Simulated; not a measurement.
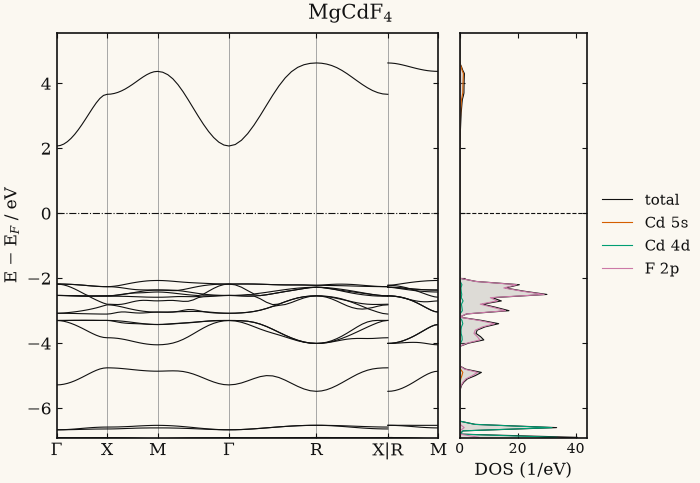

Band structure and density of states. Energies are counted from the Fermi level. The partial curves are projected on Löwdin-orthogonalised atomic shells.

Question: Which Bravais lattice do the labels of the path belong to?

Answer: A simple cubic lattice: the path Γ–X–M–Γ–R–X|R–M runs through the special points of its Brillouin zone.

System: MgCdF4, space group P-43m (No. 215), 6 atoms in the cell.

```
Mg Cd F
1.0
     4.65264    0.00000    0.00000
     0.00000    4.65264    0.00000
     0.00000    0.00000    4.65264
Mg Cd F
1 1 4
Cartesian
  2.3263 2.3263 2.3263
  0.0000 0.0000 0.0000
  1.2373 1.2373 3.4153
  1.2373 3.4153 1.2373
  3.4153 1.2373 1.2373
  3.4153 3.4153 3.4153
```

DFT PBE, scalar-relativistic, plane waves, PAW, no spin polarisation, 6×6×6 k mesh, 420 eV cutoff.

Question: What does the band structure say about the gap?

Answer: The material is gapped. The gap along this path is 4.14 eV and indirect, from the valence-band top at M to the conduction-band bottom at Γ; the smallest direct gap is 4.25 eV, at Γ.

Question: What are the direct gaps at M, X and Γ?

Answer: The direct gaps are 6.44 eV at M, 5.92 eV at X and 4.25 eV at Γ.

The structure is an invented one, so it need not be a known or stable phase.

Time and hardware: the PBE single point behind this (6 atoms in its input) took 76 s (wall time) on one thread of Arm Neoverse V1, with a peak memory of 0.46 GiB. The command was `dft run input.yaml --threads 1 --pin off --max-ram 2560MiB --backend cpu --events-out ev --progress --plain --runs-dir out`. The host was shared, so the time is rough. The program was a development build.
